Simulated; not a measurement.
# SiO2: field-gradient calculation

System: SiO2 (6 atoms in the cell).
Method: DFT, r2SCAN, plane-wave PAW, default files, scalar-relativistic, no spin polarisation.

It belongs to a series of runs on one base structure; here: functional r2SCAN at the relaxed positions. Figures and captions count atoms from 1; the log counts them from 0 in places.

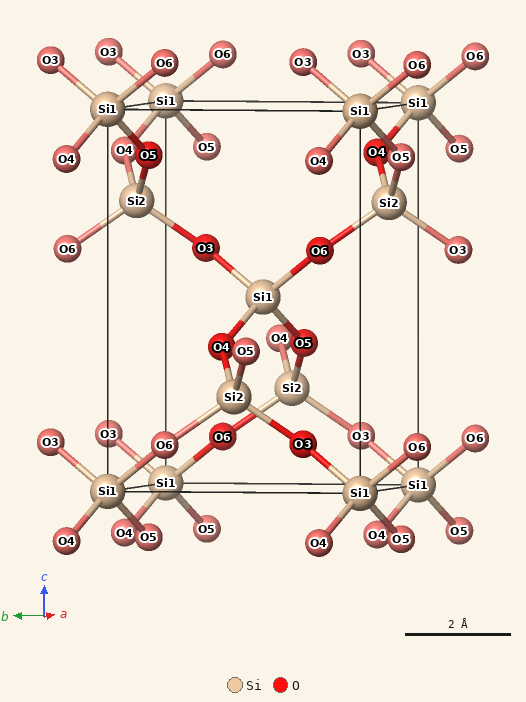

*The input geometry (ball-and-stick view of the cell 2 times as large as that of the calculation, set on its symmetry axes, seen at an oblique angle; neighbours outside the cell are drawn fainter; atoms are numbered from 1 in the order of the input).*

Near neighbours in the crystal (not all of them lie inside the picture): Si has 4 O at 1.63 Å; O has 2 Si at 1.63 Å.

### The input
```yaml
crystal:
  lattice:
    - [-2.4772904627, 2.4772904627, 3.6556712422]
    - [2.4772904627, -2.4772904627, 3.6556712422]
    - [2.4772904627, 2.4772904627, -3.6556712422]
  atoms:
    - { symbol: Si, position: [0.0, 0.0, 0.0] }
    - { symbol: Si, position: [0.75, 0.25, 0.5] }
    - { symbol: O, position: [0.375, 0.2303278522, 0.3553278522] }
    - { symbol: O, position: [0.9803278522, 0.625, 0.8553278522] }
    - { symbol: O, position: [0.7696721478, 0.125, 0.1446721478] }
    - { symbol: O, position: [0.875, 0.0196721478, 0.6446721478] }
kpoints:
  mp_grid: { grid: [9, 9, 9] }
scf:
  occupations: { method: fermi_dirac, width: 0.01 }
hamiltonian:
  xc: r2scan
  pseudopotentials: { kind: paw }
output:
  forces: true
  stress: true
  populations: true
  efg: { quadrupole_moments_barn: { O: -0.02558 }, contact_densities: true }
```

Launch command:
```bash
dft run input.yaml --threads 1 --pin off --max-ram 3072MiB --backend cpu --events-out ev --progress --plain --runs-dir out
```

### Output
```
Engine: dft, aarch64-unknown-linux-gnu
Pseudopotentials: kind: paw
Pseudopotential: Si, paw, valence charge 4, recommended cutoff 500 eV (meta_gga), Si.paw
Pseudopotential: O, paw, valence charge 6, recommended cutoff 500 eV (meta_gga), O.paw
Functional definition: r2SCAN
  parameter k0 = 0.174
  parameter k1 = 0.065
  parameter a1 = 4.9479
  exchange = r2scan_x(k0 = k0, k1 = k1, a1 = a1)
  correlation = r2scan_c
Crystal: 6 atoms, lattice volume = 89.739 Å³
Basis set: ecut = 500 eV, 2269 PW (Γ), exchange–correlation on 160×160×160 points (64 copies of the dense FFT grid, shifted against one another)
Bands: 22, of which v1, the nominal top of the filled ones, is band 16 counted from 1 (15 counted from 0)
Symmetry: 8 space group operations
Space group: I-42d (ITA 122), of the structure as read, at distance tolerance 4.5e-5 Å
k-points: 75 of 729 (time reversal used)
Non-local potential: Si, projectors of the file, l = 0: 2, l = 1: 2, l = 2: 2
Non-local potential: O, projectors of the file, l = 0: 2, l = 1: 2, l = 2: 1
PAW form: soft (Blöchl's): semilocal exchange-correlation on the pseudo side does not see the compensation charge
PAW frozen core: Si, regenerated for the run's functional (the file was generated under x = pbe(κ = 0.804, μ = 0.2195149727645171), c = pbe(β = 0.06672455060314922))
PAW frozen core: O, regenerated for the run's functional (the file was generated under x = pbe(κ = 0.804, μ = 0.2195149727645171), c = pbe(β = 0.06672455060314922))
PAW one-centre angular grid: Si, 302 points (default); XC on 160 Gauss nodes
PAW one-centre angular grid: O, 302 points (default); XC on 160 Gauss nodes
Initial density: superposition of atomic densities (neutral atoms: chi_scale 0, normalization atom), corrected by the library's trained network
Initial wavefunctions: pseudopotential atomic-orbital guess
Functional: x = r2scan, c = r2scan; τ floored in thin density (d = 2e-4 eV/Å³)
SCF iter   1: F=—  HF=-3559.976007 eV  |F-HF|=—  |Δ(HF+E_count)|=         —  Δρ=7.24e-3  dr2=4.78e-2  dr2_τ=5.06e-1  ethr=1.77e-3  ⟨swp⟩=7.1  Hψ=9891  notcnv=0
preconditioner: auto → none  [insulator: Δε(μ)=6.560 eV  Ē_g=17.729 eV  σ=0.010 eV  W_gap=1.00  n_scr=14 (ndim 8)  ℏωp=22.2 eV  f_vac=0.243  D(μ)=0.00/eV (n_scr^D=0)  ε∞_Penn≈2.6]
SCF iter   2: F=—  HF=-3560.135583 eV  |F-HF|=—  |Δ(HF+E_count)|=   1.60e-1  Δρ=4.48e-3  dr2=6.80e-3  dr2_τ=1.64e-3  ethr=1.49e-4  ⟨swp⟩=3.0  Hψ=4090  notcnv=0  defer=130
SCF iter   3: F=—  HF=-3560.135331 eV  |F-HF|=—  |Δ(HF+E_count)|=   2.51e-4  Δρ=1.62e-3  dr2=1.19e-3  dr2_τ=1.16e-4  ethr=2.13e-5  ⟨swp⟩=3.0  Hψ=3040  notcnv=0  defer=130
SCF iter   4: F=—  HF=-3560.135303 eV  |F-HF|=—  |Δ(HF+E_count)|=   2.80e-5  Δρ=2.24e-4  dr2=3.09e-5  dr2_τ=2.94e-6  ethr=3.71e-6  ⟨swp⟩=2.0  Hψ=2740  notcnv=0  defer=130
SCF iter   5: F=—  HF=-3560.135296 eV  |F-HF|=—  |Δ(HF+E_count)|=   7.55e-6  Δρ=4.64e-5  dr2=1.04e-6  dr2_τ=1.07e-7  ethr=9.67e-8  ⟨swp⟩=2.0  Hψ=2681  notcnv=0  defer=130
SCF iter   6: F=-3560.135296 eV  HF=-3560.135296 eV  |F-HF|=8.08e-9  |Δ(HF+E_count)|=   5.51e-7  Δρ=9.39e-6  dr2=5.51e-8  dr2_τ=2.27e-9  ethr=3.13e-10  ⟨swp⟩=11.2  Hψ=8783  notcnv=0
SCF 1 converged in 6 iterations: F = -3560.135296 eV  dr2 = 5.51e-8
  greatest PAW one-centre occupation: 0.868 electrons in one spin orbital (limit 2), on the O atom at site 5 (counted from 0), in its partial waves of l = 0
```

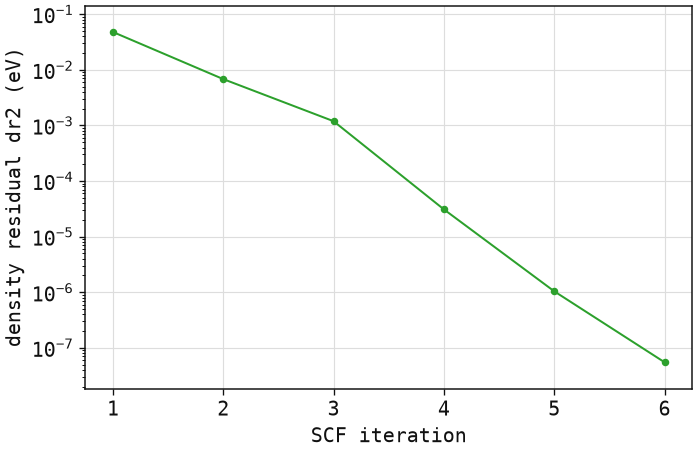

*Convergence of the self-consistent field: density residual dr2 against the SCF iteration.*

The residual falls at every step.

```
SCF converged after 6 iterations
Free energy (F): -3560.135296 eV
Harris-Foulkes:  -3560.135296 eV  (|F-HF|=8.08e-9)
Internal energy: -3560.135296 eV  (E = F + TS)
E sigma→0 (E₀):  -3560.135296 eV
Fermi energy:    3.546946 eV
--- Per-component energies (eV) ---
  E_band       = -210.356050
  E_kinetic    = 807.287749
  E_local      = -2311.605422  (includes V_loc(G=0)·N_el)
  E_nonlocal   = 235.157438
  E_hartree    = 856.267905
  E_xc         = -399.357497
  E_vxc        = -528.858630  (∫ρ·V_xc dr)
  E_paw        = -1683.182074  (= ΣΔE_a)
  E_vpaw       = -158.381664  (= ΣTr[D̂ρ^β])
  E_aug_tail   = 0.004138  (compensation charges beyond the density's cutoff)
  E_vtau       = 33.511717  (kinetic-family band-sum trace: ∫τ·v_τ [+ j·A + Jᵃ·Aᵃ] dr)
  E_ewald      = -1064.426903
  E_core_change = -0.280630  (= ΣΔE_core)
  E_smearing   = -0.000000  (= −TS)
  E_closure    = 0.000000  (closes the sum)
  Σ components = -3560.135296   (vs F -3560.135296, Δ=0.00e0)
--- Forces (eV/Å), atoms counted from 1 ---
  atom   1  Si     0.00000000    -0.00000000    -0.00000000
  atom   2  Si     0.00000000     0.00000000     0.00000000
  atom   3  O     -0.28799987    -0.00000000     0.00000000
  atom   4  O     -0.00000000    -0.28799987     0.00000000
  atom   5  O     -0.00000000     0.28799987    -0.00000000
  atom   6  O      0.28799987     0.00000000    -0.00000000
  max |Σ_I F_I| component: 8.67e-18 eV/Å
--- Stress (GPa, compression-positive) ---
       -3.617761       0.000000      -0.000000
        0.000000      -3.617761       0.000000
        0.000000       0.000000      -2.991579
  P = ⅓ Tr σ = -3.4090 GPa (-34.090 kbar)
--- PAW observables at the nuclei: V_zz in 10²¹ V/m², potentials from the cell's mean, atoms counted from 1 ---
  atom   1  Si V_zz =    +0.045803   η = 0.0000   by run symmetry: allowed
            electrostatic potential = -1352.296807 V   contact ρ = 12779.780384 e/Å³
  atom   2  Si V_zz =    +0.045803   η = 0.0000   by run symmetry: allowed
            electrostatic potential = -1352.296807 V   contact ρ = 12779.780384 e/Å³
  atom   3  O  V_zz =    +9.286374   η = 0.1981   by run symmetry: allowed   C_q = -5.7438 MHz
            electrostatic potential = -617.553783 V   contact ρ = 2148.650292 e/Å³
  atom   4  O  V_zz =    +9.286374   η = 0.1981   by run symmetry: allowed   C_q = -5.7438 MHz
            electrostatic potential = -617.553783 V   contact ρ = 2148.650292 e/Å³
  atom   5  O  V_zz =    +9.286374   η = 0.1981   by run symmetry: allowed   C_q = -5.7438 MHz
            electrostatic potential = -617.553783 V   contact ρ = 2148.650292 e/Å³
  atom   6  O  V_zz =    +9.286374   η = 0.1981   by run symmetry: allowed   C_q = -5.7438 MHz
            electrostatic potential = -617.553783 V   contact ρ = 2148.650292 e/Å³
--- Band table (eV; the first three rows and the last of 75) ---
  k-point 0: bands = ["-19.7475", "-17.7548", "-17.7548", "-17.6680", "-8.7831", "-5.1656", "-5.1656", "-4.8393", "-2.2433", "-1.7103", "-1.2196", "-1.2196", "-1.1527", "-0.5076", "0.2852", "0.2852", "6.7958", "9.9034", "11.9617", "12.1466", "12.1466", "13.0232"]
  k-point 1: bands = ["-19.6977", "-17.8310", "-17.7571", "-17.6750", "-8.6633", "-5.2811", "-5.1014", "-4.7705", "-2.2749", "-1.6694", "-1.3828", "-1.2264", "-1.1988", "-0.4582", "0.2492", "0.2561", "7.0698", "10.0705", "11.4850", "11.9741", "12.5929", "12.7922"]
  k-point 2: bands = ["-19.5518", "-18.0411", "-17.7620", "-17.6947", "-8.3240", "-5.5742", "-4.9265", "-4.6348", "-2.3624", "-1.7159", "-1.5776", "-1.3489", "-1.2098", "-0.3825", "0.1559", "0.1827", "7.8017", "10.4949", "11.0771", "11.5820", "12.5696", "12.8317"]
  k-point 74: bands = ["-18.8664", "-18.8081", "-17.7875", "-17.7838", "-6.7588", "-6.6222", "-4.6007", "-4.5572", "-2.2513", "-2.0841", "-1.7742", "-1.5122", "-1.1954", "-1.0903", "-0.0340", "0.0241", "9.9607", "9.9946", "10.9911", "11.1583", "12.6704", "12.8656"]
--- Löwdin populations: 6 sites ---
  site symbol       q [e]
     0     Si      2.1274
     1     Si      2.1274
     2      O      6.8260
     3      O      6.8260
     4      O      6.8260
     5      O      6.8260
  spilling = 0.013783 (of n_electrons = 32.000000)
```

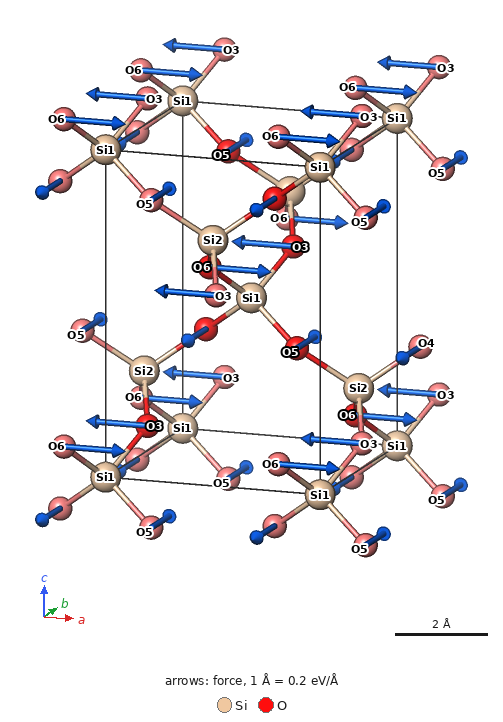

*Forces on the atoms as blue arrows (ball-and-stick view of the cell 2 times as large as that of the calculation, set on its symmetry axes, seen slightly off an axis; neighbours outside the cell are drawn fainter; atoms are numbered from 1 in the order of the input).*

The largest act on all 4 O atoms (0.29 eV/Å). The geometry is not a stationary point of this energy.

### Key numbers

- outcome: converged
- space group (tolerance 0.01 Å): I-42d (122)
- electrons treated: 32
- free energy: −3560.1353 eV
- Fermi energy: 3.547 eV
- gap on the k-point mesh: 6.51 eV
- pressure: −3.41 GPa
- field gradient V_zz (10²¹ V/m²): Si 0.0458, Si 0.0458, O 9.29, O 9.29, O 9.29, O 9.29
- largest force (length of the vector): 0.288 eV/Å
- hardware: 1 thread of Arm Neoverse V2, 24 GiB of memory available, shared host
- wall time: 34 s
- peak memory: 0.61 GiB
